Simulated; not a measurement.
# How the atoms of CaSi₂ vibrate

CaSi₂ in the trigonal space group R3̄m. Drawn is one of the zone-centre modes. The arrows give direction and relative size of each atom's displacement. Modes computed with PBEsol+D3(BJ) by linear response (a plane-wave cutoff of 420 eV and 15 × 15 × 15 k-points), at the computed lattice constants.

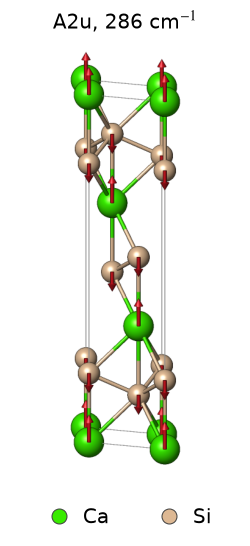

The A2u mode at 286 cm⁻¹: Ca has 58 % of the kinetic energy.

The run (DFPT phonons, PBEsol+D3(BJ), CaSi2, 3 atoms, k-mesh 15×15×15, cutoff 420 eV) took 54 s on 8 threads of AMD EPYC 7R43 (Zen 3), shared host.
